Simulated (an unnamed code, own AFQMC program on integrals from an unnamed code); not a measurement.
**RuO (triplet): quantum Monte Carlo beside coupled cluster at distance Ru1–O2 = 1.666 Å, def2-TZVP**

How near does AFQMC come to the top of the ladder for RuO (triplet)?

Computed with the unnamed code, Gaussian basis, and an in-house AFQMC program on its integrals; all values are calculated. Level: def2-TZVP, frozen cores.

To be run: PBE (unrestricted); r2SCAN (unrestricted); PBE0 (unrestricted); CCSD(T) on UHF; B3LYP (unrestricted); wB97M-V (unrestricted); CCSDT(Q) on UHF; B2PLYP (unrestricted); Phaseless AFQMC, CISD trial on UHF; Phaseless AFQMC, single-determinant trial on UHF; Free-projection AFQMC, CISD trial on UHF.

8 further runs of the same task are left out: 1 for a known fault of the program, 7 that didn't finish.

### Step 1. The geometry

The geometry derives from a PBE0/def2-TZVP stationary point (not a proven minimum). One bond is set to the value named and the two fragments are kept rigid. No spin-orbit coupling is included. Elements past krypton take def2 core potentials.

2 atoms, charge 0, spin multiplicity 3.

Atoms are counted from 1 here; the program's logs count them from 0.

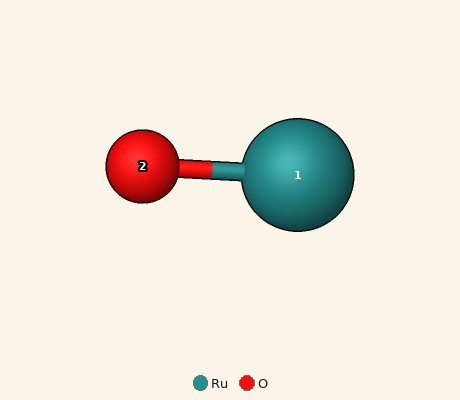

The structure; ruthenium teal, oxygen red; atoms are numbered from 1 in the order of the file.

### Step 2. PBE (unrestricted)

File in.yaml:

```yaml
crystal:
  periodic: [false, false, false]
  atoms:
    - {symbol: Ru, position_ang: [0.000000, 0.000000, 0.000000]}
    - {symbol: O, position_ang: [0.000000, 0.000000, 1.666400]}
basis:
  gaussian: {orbitals: def2-TZVP}
magnetization: {spin_polarized: true, initial_magnetization: 2}
hamiltonian: {xc: {name: PBE}}
output: {orbitals: {seedname: orbitals}}
```

Started as:

```sh
dft run in.yaml --threads 1 --pin off --events-out ev --progress --plain --max-ram 5632MiB --backend cpu
```

Standard output:

```text
Functional definition: PBE
  name "PBE"
  cite "Perdew, Burke & Ernzerhof, Phys. Rev. Lett. 77, 3865 (1996) doi:10.1103/PhysRevLett.77.3865"
  parent pbe
  parameter kappa = 0.804
  parameter beta = 0.06672455060314922
  exchange = pbe_x(kappa = kappa, mu = beta*pi^2/3)
  correlation = pbe_c(beta = beta)
505 factors; their error is unknown
mean field evaluation 1: about -4618.4910 eV, gradient 4.6e1 eV
mean field evaluation 2: about -4483.2744 eV, gradient 1.5e2 eV
mean field evaluation 4: about -4625.0580 eV, gradient 1.6e1 eV
mean field evaluation 8: about -4626.3066 eV, gradient 2.9e0 eV
mean field evaluation 16: about -4626.3818 eV, gradient 8.9e-2 eV
mean field evaluation 32: about -4626.5619 eV, gradient 8.4e-6 eV
mean field evaluation 64: about -4506.5828 eV, gradient 1.6e2 eV
mean field evaluation 96: about -4626.3777 eV, gradient 3.6e-3 eV
mean field evaluation 128: about -4626.3330 eV, gradient 3.0e0 eV
mean field evaluation 160: about -4626.3777 eV, gradient 5.2e-2 eV
mean field evaluation 192: about -4626.4375 eV, gradient 1.0e0 eV
mean field evaluation 224: about -4625.9222 eV, gradient 7.4e0 eV
mean field evaluation 256: about -4625.8480 eV, gradient 1.8e0 eV
mean field evaluation 288: about -4626.4033 eV, gradient 1.3e0 eV
mean field -4626.56189853 eV, -170.0230137746 hartree, gradient 8.9e-6 eV, S^2 2.653240; 21 other end points of the search recorded, 0 dependent functions left out
reference -4626.56193964 eV, -170.0230152854 hartree; 13, 11 occupied and 58, 60 virtual orbitals, 505 factors
Total energy: -4626.56193964 eV, -170.0230152854 hartree
```

Run time: 16 s. Hardware: 1 thread of AMD EPYC 7R13 (Zen 3), shared host; peak memory 1.6 GiB.

From the report: ⟨S²⟩ of the determinant 2.653 (pure triplet: 2.00). The determinant is far from a pure spin state, so its energy mixes those of several spin states (harmless only where they are near-degenerate, as at dissociation).

### Step 3. r2SCAN (unrestricted)

in.yaml: that of step 2 with these lines changed.

```diff
@@ -8,3 +8,2 @@
 magnetization: {spin_polarized: true, initial_magnetization: 2}
-hamiltonian: {xc: {name: PBE}}
-output: {orbitals: {seedname: orbitals}}
+hamiltonian: {xc: {name: r2SCAN}}
```

The command is unchanged.

Standard output, cut to the lines that bear on the results:

```text
Functional definition: r2SCAN
  name "r2SCAN"
  cite "Furness, Kaplan, Ning, Perdew & Sun, J. Phys. Chem. Lett. 11, 8208 (2020) doi:10.1021/acs.jpclett.0c02405"
  cite "Furness, Kaplan, Ning, Perdew & Sun, J. Phys. Chem. Lett. 11, 9248 (2020) doi:10.1021/acs.jpclett.0c03077"
  parent r2scan
[...]
505 factors; their error is unknown
[...]
mean field -4627.80324258 eV, -170.0686323270 hartree, gradient 2.7e-6 eV, S^2 2.813102; 21 other end points of the search recorded, 0 dependent functions left out
reference -4627.80326486 eV, -170.0686331460 hartree; 13, 11 occupied and 58, 60 virtual orbitals, 505 factors
Total energy: -4627.80326486 eV, -170.0686331460 hartree
```

Wall time 33 s (1 thread of AMD EPYC 7R13 (Zen 3), shared host); peak memory 1.6 GiB.

From the report: ⟨S²⟩ of the determinant 2.813 (pure triplet: 2.00). The determinant is far from a pure spin state, so its energy mixes those of several spin states (harmless only where they are near-degenerate, as at dissociation).

### Step 4. PBE0 (unrestricted)

in.yaml: that of step 3 with these lines changed.

```diff
@@ -8,2 +8,3 @@
 magnetization: {spin_polarized: true, initial_magnetization: 2}
-hamiltonian: {xc: {name: r2SCAN}}
+hamiltonian: {xc: {name: PBE0}}
+output: {orbitals: {seedname: orbitals}}
```

Same command.

Standard output, cut to the lines that bear on the results:

```text
Functional definition: PBE0
  name "PBE0"
  cite "Adamo & Barone, J. Chem. Phys. 110, 6158 (1999) doi:10.1063/1.478522"
  cite "Perdew, Burke & Ernzerhof, Phys. Rev. Lett. 77, 3865 (1996) doi:10.1103/PhysRevLett.77.3865"
  parent pbe
[...]
529 factors; their error is unknown
[...]
mean field -4624.89224195 eV, -169.9616550272 hartree, gradient 7.1e-6 eV, S^2 2.743097; 20 other end points of the search recorded, 0 dependent functions left out
reference -4624.89227404 eV, -169.9616562063 hartree; 13, 11 occupied and 58, 60 virtual orbitals, 529 factors
Total energy: -4624.89227404 eV, -169.9616562063 hartree
```

It took 21 s on 1 thread of AMD EPYC 7R13 (Zen 3), shared host; peak memory 1.6 GiB.

From the report: ⟨S²⟩ of the determinant 2.743 (pure triplet: 2.00). The determinant is far from a pure spin state, so its energy mixes those of several spin states (harmless only where they are near-degenerate, as at dissociation).

### Step 5. CCSD(T) on UHF

in.yaml: that of step 4 with these lines changed.

```diff
@@ -8,3 +8,2 @@
 magnetization: {spin_polarized: true, initial_magnetization: 2}
-hamiltonian: {xc: {name: PBE0}}
-output: {orbitals: {seedname: orbitals}}
+correlation: {method: ccsd_t, electrons: outside_noble_gas, hamiltonian_folder: ham}
```

Started as:

```sh
dft run in.yaml --threads 1 --pin off --events-out ev --progress --plain --max-ram 16896MiB --backend cuda --devices 0, --max-vram 18GiB
```

Standard output, cut to the lines that bear on the results:

```text
Functional definition: HF
  name "HF"
  cite "Fock, Z. Phys. 61, 126 (1930) doi:10.1007/BF01340294"
  parent pbe
[...]
580 factors; integrals over basis functions are off by at most 4.9e-4 eV
[...]
mean field -4596.73617981 eV, -168.9269388283 hartree, gradient 1.4e-6 eV, S^2 3.084225; 48 other end points of the search recorded, 0 dependent functions left out
determinant -4596.73617981 eV, -168.9269388283 hartree, with singles and doubles -4608.32213665 eV, -169.3527148891 hartree
determinant -4596.66427867 eV, -168.9242965103 hartree, with singles and doubles -4608.33815914 eV, -169.3533037047 hartree
determinant -4596.55284928 eV, -168.9202015556 hartree, with singles and doubles -4608.49493313 eV, -169.3590650424 hartree
determinant -4596.47923339 eV, -168.9174962216 hartree, with singles and doubles -4607.92758485 eV, -169.3382153779 hartree
[...]
determinant -4595.88373346 eV, -168.8956120027 hartree, with singles and doubles -4608.22345765 eV, -169.3490885027 hartree
determinant -4595.81664728 eV, -168.8931466310 hartree, with singles and doubles -4608.17137018 eV, -169.3471743232 hartree
determinant -4595.32422878 eV, -168.8750505851 hartree, with singles and doubles -4608.17879572 eV, -169.3474472068 hartree
5 core orbitals not correlated: weight in the atoms' cores, before any rotation towards them, 0.988 or more for the frozen orbitals, at most 0.009 for the correlated occupied ones
reference -4596.55284928 eV, -168.9202015556 hartree; 8, 6 occupied and 58, 60 virtual orbitals, 580 factors
second order -11.18209082 eV of doubles, -0.00000000 eV of singles
cycle   1  -11.99919456 eV  change    1.1e-6 eV  update   4.6e-6
perturbative correction -0.71638884 eV, -0.0263268042 hartree
WARN: the results are in doubt because among natural orbitals full CI differs from the method by +0.905 eV
Total energy: -4609.26843267 eV, -169.3874906264 hartree
In doubt: among natural orbitals full CI differs from the method by +0.905 eV
```

Wall time 80 s (1 × NVIDIA H100 80GB HBM3 with 1 thread of AMD EPYC 7R13 (Zen 3), shared host); peak host memory 1.6 GiB.

From the report: ⟨S²⟩ of the determinant 3.278 (pure triplet: 2.00); correlation -12.7156 eV; T1 0.082; largest double amplitude 0.16. The determinant is far from a pure spin state, so its energy mixes those of several spin states (harmless only where they are near-degenerate, as at dissociation). Mind the lines of doubt at the end of the log.

This run also writes the integrals to the folder ham.

### Step 6. B3LYP (unrestricted)

in.yaml: that of step 5 with these lines changed.

```diff
@@ -8,2 +8,2 @@
 magnetization: {spin_polarized: true, initial_magnetization: 2}
-correlation: {method: ccsd_t, electrons: outside_noble_gas, hamiltonian_folder: ham}
+hamiltonian: {xc: {name: B3LYP}}
```

Started as:

```sh
dft run in.yaml --threads 1 --pin off --events-out ev --progress --plain --max-ram 5632MiB --backend cpu
```

Standard output, cut to the lines that bear on the results:

```text
Functional definition: B3LYP
  name "B3LYP"
  cite "Stephens, Devlin, Chabalowski & Frisch, J. Phys. Chem. 98, 11623 (1994) doi:10.1021/j100096a001"
  cite "Becke, Phys. Rev. A 38, 3098 (1988) doi:10.1103/PhysRevA.38.3098"
  cite "Lee, Yang & Parr, Phys. Rev. B 37, 785 (1988) doi:10.1103/PhysRevB.37.785"
  cite "Vosko, Wilk & Nusair, Can. J. Phys. 58, 1200 (1980) doi:10.1139/p80-159"
[...]
529 factors; their error is unknown
[...]
mean field -4628.41637575 eV, -170.0911645554 hartree, gradient 3.6e-6 eV, S^2 2.691915; 19 other end points of the search recorded, 0 dependent functions left out
reference -4628.41656377 eV, -170.0911714653 hartree; 13, 11 occupied and 58, 60 virtual orbitals, 529 factors
Total energy: -4628.41656377 eV, -170.0911714653 hartree
```

It took 23 s on 1 thread of AMD EPYC 7R13 (Zen 3), shared host; peak memory 1.6 GiB.

From the report: ⟨S²⟩ of the determinant 2.692 (pure triplet: 2.00). The determinant is far from a pure spin state, so its energy mixes those of several spin states (harmless only where they are near-degenerate, as at dissociation).

### Step 7. wB97M-V (unrestricted)

in.yaml: that of step 6 with these lines changed.

```diff
@@ -8,2 +8,3 @@
 magnetization: {spin_polarized: true, initial_magnetization: 2}
-hamiltonian: {xc: {name: B3LYP}}
+hamiltonian: {xc: {name: wB97M-V}}
+output: {orbitals: {seedname: orbitals}}
```

Same command.

Standard output, cut to the lines that bear on the results:

```text
Functional definition: wB97M-V
  name "wB97M-V"
  cite "Mardirossian & Head-Gordon, J. Chem. Phys. 144, 214110 (2016) doi:10.1063/1.4952647"
  cite "Becke, J. Chem. Phys. 107, 8554 (1997) doi:10.1063/1.475007"
  cite "Vydrov & Van Voorhis, J. Chem. Phys. 133, 244103 (2010) doi:10.1063/1.3521275"
  # Of w^i u^j: cxij and so on, Table III.
[...]
  gx(w, u) = 1 - cx + cx01*u + cx10*w
  gss(w, u) = css00 + css04*u^4 + css10*w + css20*w^2 + css43*w^4*u^3
  gos(w, u) = cos00 + cos10*w + (cos20 + cos21*u)*w^2 + (cos60 + cos61*u)*w^6
[...]
      + integral(e_c_pw_mod_opposite_spin*gos(b97_w_opposite, b97_u_opposite)) + vv10(b, c)
516 factors; their error is unknown
107 factors; integrals over basis functions are off by at most 2.4e-5 eV
[...]
mean field -4624.25184639 eV, -169.9381209242 hartree, gradient 8.5e-6 eV, S^2 2.606237; 21 other end points of the search recorded, 0 dependent functions left out
reference -4624.25189250 eV, -169.9381226190 hartree; 13, 11 occupied and 58, 60 virtual orbitals, 516 factors
Total energy: -4624.25189250 eV, -169.9381226190 hartree
```

Wall time 79 s (1 thread of AMD EPYC 7R13 (Zen 3), shared host); peak memory 1.6 GiB.

From the report: ⟨S²⟩ of the determinant 2.606 (pure triplet: 2.00). The determinant is far from a pure spin state, so its energy mixes those of several spin states (harmless only where they are near-degenerate, as at dissociation).

(Part 1 of 2 ends here.)
